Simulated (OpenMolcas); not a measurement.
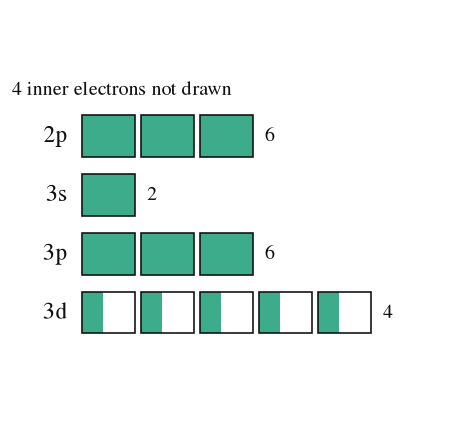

*The outer shells of the leading configuration of the lowest level: a box for each of the 2l + 1 orbitals, shaded by the share of the shell that is filled, with the electron count at the right.*

## Fe⁴⁺: multiconfigurational calculation (part 1 of 2)

Fe⁴⁺, among 6 point charges of −2.2 e at 1.88 Å, tetragonal octahedron (D4h), axial distortion 1.08, whose field is part of the energies. Computed at this level: state-averaged CASSCF, active space 4 electrons in the shell 3d, basis ANO-RCC-VDZP, DKH2 scalar Hamiltonian, spin-orbit coupling by RASSI with atomic mean-field integrals (OpenMolcas).

### Input file
```
&GATEWAY
Coord
1

Fe 0.0 0.0 0.0
Basis=ANO-RCC-VDZP
Group=XYZ
NoMove
AngMom=0.0 0.0 0.0
AMFI
XField
3 Angstrom 0
1.880000 0.000000 0.000000 -2.200000
0.000000 1.880000 0.000000 -2.200000
0.000000 0.000000 2.030400 -2.200000
&SEWARD
&RASSCF
FileOrb=start.orb
Symmetry=1
Spin=5
nActEl=4 0 0
Inactive=3 6
Ras2=5 0
CIRoot=5 5 1
SDav=5
CIMx=300
Iter=120 100
PrWF=0.3
OrbListing=Nothing
MaxOrb=0
>>> COPY $Project.JobIph JOB001
&RASSCF
FileOrb=start.orb
Symmetry=1
Spin=3
nActEl=4 0 0
Inactive=3 6
Ras2=5 0
CIRoot=45 45 1
SDav=45
CIMx=300
Iter=120 100
PrWF=0.3
OrbListing=Nothing
MaxOrb=0
>>> COPY $Project.JobIph JOB002
&RASSCF
FileOrb=start.orb
Symmetry=1
Spin=1
nActEl=4 0 0
Inactive=3 6
Ras2=5 0
CIRoot=50 50 1
SDav=50
CIMx=300
Iter=120 100
PrWF=0.3
OrbListing=Nothing
MaxOrb=0
>>> COPY $Project.JobIph JOB003
&RASSI
NrOfJobIphs=3 5 45 50
1 2 3 4 5
1 2 3 4 5 6 7 8 9 10 11 12 13 14 15 16 17 18 19 20 21 22 23 24 25 26 27
28 29 30 31 32 33 34 35 36 37 38 39 40 41 42 43 44 45
1 2 3 4 5 6 7 8 9 10 11 12 13 14 15 16 17 18 19 20 21 22 23 24 25 26 27
28 29 30 31 32 33 34 35 36 37 38 39 40 41 42 43 44 45 46 47 48 49 50
IphNames
JOB001
JOB002
JOB003
EJob
SpinOrbit
DIPRint=1.0
SOCoupling=1000.0
Subsets=2
Property=9
'ANGMOM' 1 'ANGMOM' 2 'ANGMOM' 3 'MLTPL  1' 1 'MLTPL  1' 2 'MLTPL  1' 3
'AMFI' 1 'AMFI' 2 'AMFI' 3
SOProperty=3
'ANGMOM' 1 'ANGMOM' 2 'ANGMOM' 3
```

The file start.orb holds starting orbitals from an earlier step. A driver script formed the levels outside the program, from RASSI's spin-orbit matrix and the active-space energies, averaged over the components of each term or state.

Run as:
```bash
OMP_NUM_THREADS=1 MOLCAS_MEM=1689 MOLCAS_PROJECT=a pymolcas a.inp > a.log  # once for each step of the input, in one work folder
```

### Output (extracts)
```
--- SEWARD ---
Basis set label: FE.ANO-RCC...5S4P2D1F.

      Electronic valence basis set:
      ------------------
      Associated Effective Charge  26.000000 au
      Associated Actual Charge     26.000000 au
      Nuclear Model: Point charge

      Shell  nPrim  nBasis  Cartesian Spherical Contaminant
         s      21       5        X
         p      15       4        X
         d      10       2                 X
         f       6       1                 X
                  Relativistic Douglas-Kroll-Hess integrals:
                    - DKH order of Hamiltonian: 2
                    - DKH order of Properties : 0
                  Atomic mean-field integrals
--- RASSCF ---
Wave function specifications:
      -----------------------------

      Number of closed shell electrons          18
      Number of electrons in active shells       4
      Max number of holes in RAS1 space          0
      Max nr of electrons in RAS3 space          0
      Number of inactive orbitals                9
      Number of active orbitals                  5
      Number of secondary orbitals              20
      Spin quantum number                      2.0
      State symmetry                             1
Orbital specifications:
      -----------------------

      Symmetry species                           1   2
                                                ag  au
      Frozen orbitals                            0   0
      Inactive orbitals                          3   6
      Active orbitals                            5   0
      RAS1 orbitals                              0   0
      RAS2 orbitals                              5   0
      RAS3 orbitals                              0   0
      Secondary orbitals                         7  13
      Deleted orbitals                           0   0
      Number of basis functions                 15  19
      Number of CSFs                             5
      Number of root(s) required                 5
      Iter CI   SX   CI       RASSCF       Energy    max ROT     max BLB   max BLB  Level Ln srch  Step   QN
          iter iter root      energy       change     param      element    value   shift minimum  type update
 Nr of preliminary CI iterations:   1
      Total energies have been shifted. Add                -1000.00 au
        1   1    7    0  -281.41256915    0.00E+00  -2.43E-01*   4  10 2 -6.54E-01*  0.00   0.00    SX    NO
        2   1    7    0  -281.97771282   -5.65E-01* -2.35E-02    6  12 2  2.41E-01*  0.25   0.00    SX    NO
        3   1    6    0  -281.99499849   -1.73E-02* -1.57E-02    4  10 2 -2.27E-02*  0.17   0.00    SX    NO
        4   1    6    0  -281.99613452   -1.14E-03* -4.41E-03    6  12 2  1.59E-02*  0.19   0.00    SX    NO
        5   1    6    0  -281.99626711   -1.33E-04* -1.25E-03    4  10 2 -4.56E-03*  0.18   0.74    QN   YES
        6   1    5    0  -281.99628521   -1.81E-05*  2.15E-04    6  12 2  7.14E-05   0.19   1.00    QN   YES
        7   1    4    0  -281.99628522   -1.16E-08*  8.94E-05    6  10 1 -4.96E-05   0.19   0.64    QN   YES
        8   1    3    0  -281.99628523   -6.47E-09   4.71E-07    6  12 2  3.16E-06   0.19   1.01    QN   YES
      Convergence after  8 iterations
        9   1    3    0  -281.99628523   -3.64E-12   4.71E-07    6   9 2 -2.43E-07   0.19   1.01    QN   YES
      Natural orbitals and occupation numbers for root  1
      sym 1:   1.000000   1.000000   1.000000   1.000000   0.000000
      Natural orbitals and occupation numbers for root  2
      sym 1:   1.000000   1.000000   0.000000   1.000000   1.000000
      Natural orbitals and occupation numbers for root  3
      sym 1:  -0.000000   1.000000   1.000000   1.000000   1.000000
::    RASSCF root number  1 Total energy:  -1282.00995091
::    RASSCF root number  2 Total energy:  -1281.99785043
::    RASSCF root number  3 Total energy:  -1281.99590583
::    RASSCF root number  4 Total energy:  -1281.98885948
::    RASSCF root number  5 Total energy:  -1281.98885948
--- RASSCF ---
Wave function specifications:
      -----------------------------

      Number of closed shell electrons          18
      Number of electrons in active shells       4
      Max number of holes in RAS1 space          0
      Max nr of electrons in RAS3 space          0
      Number of inactive orbitals                9
      Number of active orbitals                  5
      Number of secondary orbitals              20
      Spin quantum number                      1.0
      State symmetry                             1
Orbital specifications:
      -----------------------

      Symmetry species                           1   2
                                                ag  au
      Frozen orbitals                            0   0
      Inactive orbitals                          3   6
      Active orbitals                            5   0
      RAS1 orbitals                              0   0
      RAS2 orbitals                              5   0
      RAS3 orbitals                              0   0
      Secondary orbitals                         7  13
      Deleted orbitals                           0   0
      Number of basis functions                 15  19
      Number of CSFs                            45
      Number of root(s) required                45
      Iter CI   SX   CI       RASSCF       Energy    max ROT     max BLB   max BLB  Level Ln srch  Step   QN
          iter iter root      energy       change     param      element    value   shift minimum  type update
 Nr of preliminary CI iterations:   1
      Total energies have been shifted. Add                -1000.00 au
        1   1    5    0  -281.80921149    0.00E+00  -1.37E-02    5  12 1 -1.72E-02*  0.18   0.00    SX    NO
        2   1    6    0  -281.81011413   -9.03E-04* -2.54E-03    5  11 2 -1.29E-02*  0.16   0.00    SX    NO
        3   1    6    0  -281.81017929   -6.52E-05*  1.23E-03    5  11 2  2.83E-03*  0.17   0.00    SX    NO
        4   1    5    0  -281.81018674   -7.45E-06*  3.90E-04    6  10 2 -1.25E-03*  0.17   0.00    SX    NO
        5   1    5    0  -281.81018766   -9.21E-07*  1.07E-04    5  11 2  4.10E-04*  0.17   0.74    QN   YES
        6   1    4    0  -281.81018779   -1.34E-07*  9.05E-06    6  10 1 -2.86E-06   0.17   1.00    QN   YES
        7   1    4    0  -281.81018779   -3.46E-11   3.15E-06    6  10 1  1.55E-06   0.17   0.69    QN   YES
      Convergence after  7 iterations
        8   1    4    0  -281.81018779   -1.00E-11   3.15E-06    4  12 2 -1.27E-07   0.17   0.69    QN   YES
      Natural orbitals and occupation numbers for root  1
      sym 1:   0.284694   1.577189   1.018171   0.964799   0.155147
      Natural orbitals and occupation numbers for root  2
      sym 1:   0.284694   0.964799   1.018171   1.577189   0.155147
      Natural orbitals and occupation numbers for root  3
      sym 1:   1.390587   0.987972   0.541078   0.987972   0.092390
::    RASSCF root number  1 Total energy:  -1281.88797137
::    RASSCF root number  2 Total energy:  -1281.88797137
::    RASSCF root number  3 Total energy:  -1281.88612238
::    RASSCF root number  4 Total energy:  -1281.88373231
::    RASSCF root number  5 Total energy:  -1281.87919132
::    RASSCF root number  6 Total energy:  -1281.87571967
::    RASSCF root number  7 Total energy:  -1281.87571967
::    RASSCF root number  8 Total energy:  -1281.87442334
::    RASSCF root number  9 Total energy:  -1281.87393153
::    RASSCF root number 10 Total energy:  -1281.87226367
::    RASSCF root number 11 Total energy:  -1281.87226367
::    RASSCF root number 12 Total energy:  -1281.86414988
::    RASSCF root number 13 Total energy:  -1281.86266395
::    RASSCF root number 14 Total energy:  -1281.86257127
::    RASSCF root number 15 Total energy:  -1281.86257127
::    RASSCF root number 16 Total energy:  -1281.85901301
::    RASSCF root number 17 Total energy:  -1281.85551676
::    RASSCF root number 18 Total energy:  -1281.85551676
::    RASSCF root number 19 Total energy:  -1281.85136656
::    RASSCF root number 20 Total energy:  -1281.84671872
::    RASSCF root number 21 Total energy:  -1281.84653777
::    RASSCF root number 22 Total energy:  -1281.84653777
::    RASSCF root number 23 Total energy:  -1281.84474325
::    RASSCF root number 24 Total energy:  -1281.84367607
::    RASSCF root number 25 Total energy:  -1281.84299410
::    RASSCF root number 26 Total energy:  -1281.84299410
::    RASSCF root number 27 Total energy:  -1281.84245663
::    RASSCF root number 28 Total energy:  -1281.83337890
::    RASSCF root number 29 Total energy:  -1281.83337890
::    RASSCF root number 30 Total energy:  -1281.83319370
--- RASSCF ---
Wave function specifications:
      -----------------------------

      Number of closed shell electrons          18
      Number of electrons in active shells       4
      Max number of holes in RAS1 space          0
      Max nr of electrons in RAS3 space          0
      Number of inactive orbitals                9
      Number of active orbitals                  5
      Number of secondary orbitals              20
      Spin quantum number                      0.0
      State symmetry                             1
Orbital specifications:
      -----------------------

      Symmetry species                           1   2
                                                ag  au
      Frozen orbitals                            0   0
      Inactive orbitals                          3   6
      Active orbitals                            5   0
      RAS1 orbitals                              0   0
      RAS2 orbitals                              5   0
      RAS3 orbitals                              0   0
      Secondary orbitals                         7  13
      Deleted orbitals                           0   0
      Number of basis functions                 15  19
      Number of CSFs                            50
      Number of root(s) required                50
      Iter CI   SX   CI       RASSCF       Energy    max ROT     max BLB   max BLB  Level Ln srch  Step   QN
          iter iter root      energy       change     param      element    value   shift minimum  type update
 Nr of preliminary CI iterations:   1
      Total energies have been shifted. Add                -1000.00 au
        1   1    5    0  -281.71763490    0.00E+00  -5.86E-03    8  15 1 -8.24E-03*  0.16   0.00    SX    NO
        2   1    6    0  -281.71786865   -2.34E-04*  1.09E-03    4  12 2 -6.68E-03*  0.16   0.00    SX    NO
        3   1    6    0  -281.71788610   -1.74E-05*  5.30E-04    4  12 2  1.48E-03*  0.16   0.00    SX    NO
        4   1    5    0  -281.71788812   -2.02E-06* -1.69E-04    4  12 2 -6.58E-04*  0.16   0.00    SX    NO
        5   1    5    0  -281.71788838   -2.55E-07*  4.69E-05    4  12 2  2.18E-04*  0.16   0.74    QN   YES
        6   1    3    0  -281.71788842   -3.78E-08*  1.37E-06    5  11 2 -1.58E-06   0.16   1.00    QN   YES
        7   1    3    0  -281.71788842   -5.00E-12   4.30E-07    4  12 2 -3.19E-07   0.16   0.90    QN   YES
      Convergence after  7 iterations
        8   1    3    0  -281.71788842    6.82E-13   4.30E-07    4  12 2  4.07E-08   0.16   0.90    QN   YES
      Natural orbitals and occupation numbers for root  1
      sym 1:   0.200320   1.278971   1.278971   0.828126   0.413613
      Natural orbitals and occupation numbers for root  2
      sym 1:   0.328680   1.562324   0.897979   1.091337   0.119680
      Natural orbitals and occupation numbers for root  3
      sym 1:   1.091337   0.897979   1.562324   0.328680   0.119680
::    RASSCF root number  1 Total energy:  -1281.82909465
::    RASSCF root number  2 Total energy:  -1281.82876705
::    RASSCF root number  3 Total energy:  -1281.82876705
::    RASSCF root number  4 Total energy:  -1281.82690471
::    RASSCF root number  5 Total energy:  -1281.82216527
::    RASSCF root number  6 Total energy:  -1281.81743711
::    RASSCF root number  7 Total energy:  -1281.81743711
::    RASSCF root number  8 Total energy:  -1281.81713221
::    RASSCF root number  9 Total energy:  -1281.81562211
::    RASSCF root number 10 Total energy:  -1281.81509943
::    RASSCF root number 11 Total energy:  -1281.81437504
::    RASSCF root number 12 Total energy:  -1281.81348277
::    RASSCF root number 13 Total energy:  -1281.81348277
::    RASSCF root number 14 Total energy:  -1281.80786177
::    RASSCF root number 15 Total energy:  -1281.80566190
::    RASSCF root number 16 Total energy:  -1281.80566190
::    RASSCF root number 17 Total energy:  -1281.80336537
::    RASSCF root number 18 Total energy:  -1281.79874054
::    RASSCF root number 19 Total energy:  -1281.79287652
::    RASSCF root number 20 Total energy:  -1281.79037921
::    RASSCF root number 21 Total energy:  -1281.79037921
::    RASSCF root number 22 Total energy:  -1281.78971808
::    RASSCF root number 23 Total energy:  -1281.76896904
::    RASSCF root number 24 Total energy:  -1281.76442503
::    RASSCF root number 25 Total energy:  -1281.76337143
::    RASSCF root number 26 Total energy:  -1281.75265585
::    RASSCF root number 27 Total energy:  -1281.75265585
::    RASSCF root number 28 Total energy:  -1281.74970853
::    RASSCF root number 29 Total energy:  -1281.72559149
::    RASSCF root number 30 Total energy:  -1281.72434864
```

(Continued in part 2.) Outcome of the run: converged.

The OpenMolcas run behind this took 28 s of wall time on one thread of Arm Neoverse V1. The host was shared with other jobs, which can slow a run.
